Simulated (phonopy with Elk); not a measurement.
# Vibrational modes of BiPd

Sobolevskite (BiPd), hexagonal, space group P6₃/mmc (No. 194); a = 4.230 Å and c = 5.690 Å. Drawn are three of the zone-centre modes. The arrows give direction and relative size of each atom's displacement. Modes computed with LDA in Elk and phonopy by finite displacements in a 1 × 1 × 1 supercell.

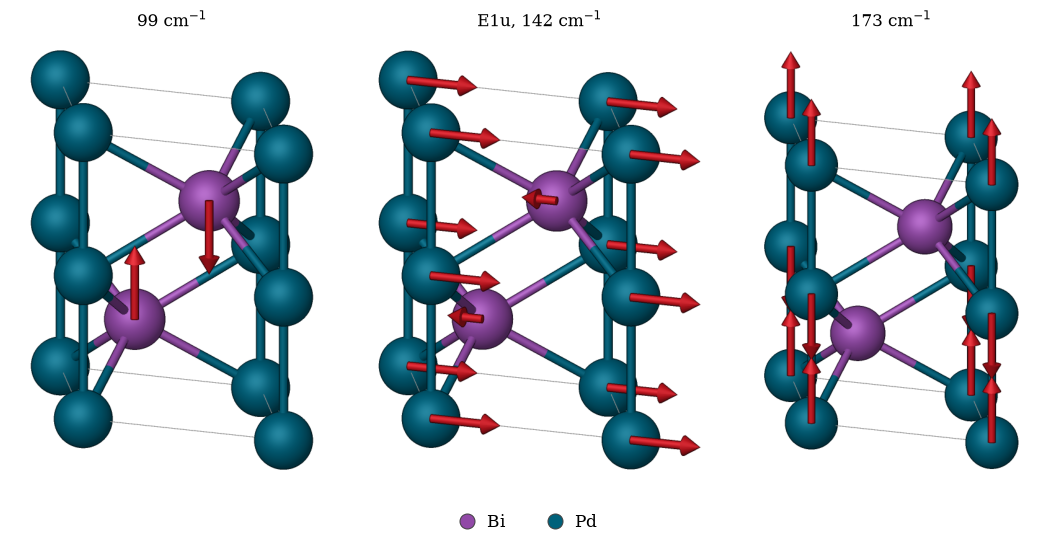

The mode at 99 cm⁻¹: only Bi atoms move. The E1u mode at 142 cm⁻¹ is twofold, so the motion can also point elsewhere; in it Pd has 66 % of the kinetic energy. The mode at 173 cm⁻¹: the Bi atoms stay at rest and the Pd atoms move.

Cost of the run (Elk, forces on displaced supercells, LDA, LAPW, BiPd, 4 atoms, k-mesh 12×12×8, supercell 1×1×1): 36 min of wall time on 4 threads of Intel Xeon 6975P-C (Granite Rapids), shared host.
